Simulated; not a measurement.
# How the atoms sit in NiCl₂

NiCl₂ (space group R3̄m, No. 166), with a = 3.418 Å and c = 18.411 Å. This is the relaxed structure, by PBEsol.

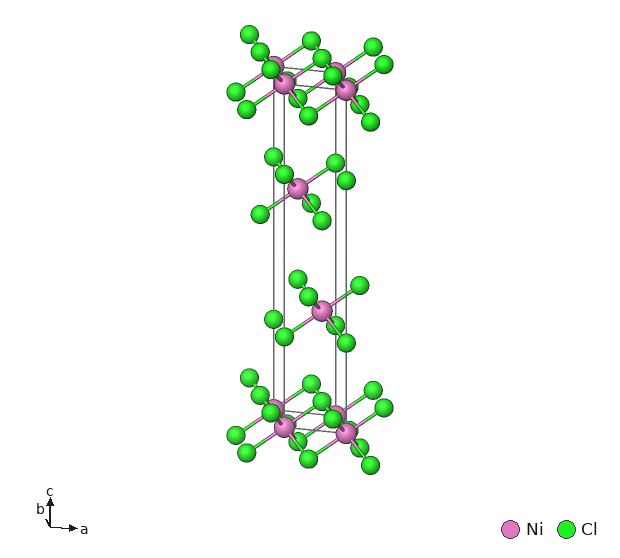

The frame is the conventional cell. Atoms beyond the cell are drawn where they complete the neighbours of those inside.

**By how many Cl atoms is Ni surrounded, and in which shape?** Six Cl, at the corners of an octahedron, 2.36 Å away.

**And seen from Cl: to which atoms is it bound?** To three Ni.

**Which formula do these two numbers give?** Each Ni has 6 bonds to Cl and each Cl has 3 to Ni, so there are 6/3 = 2 Cl for each Ni: NiCl₂.

Whether NiCl₂ takes this structure at room conditions isn't tested here.

Run time: 4.4 min on 1 thread of Arm Neoverse V2, shared host (cell relaxation, PBEsol, spin-polarised, NiCl2, 3 atoms, k-mesh 13×13×13, cutoff 420 eV).
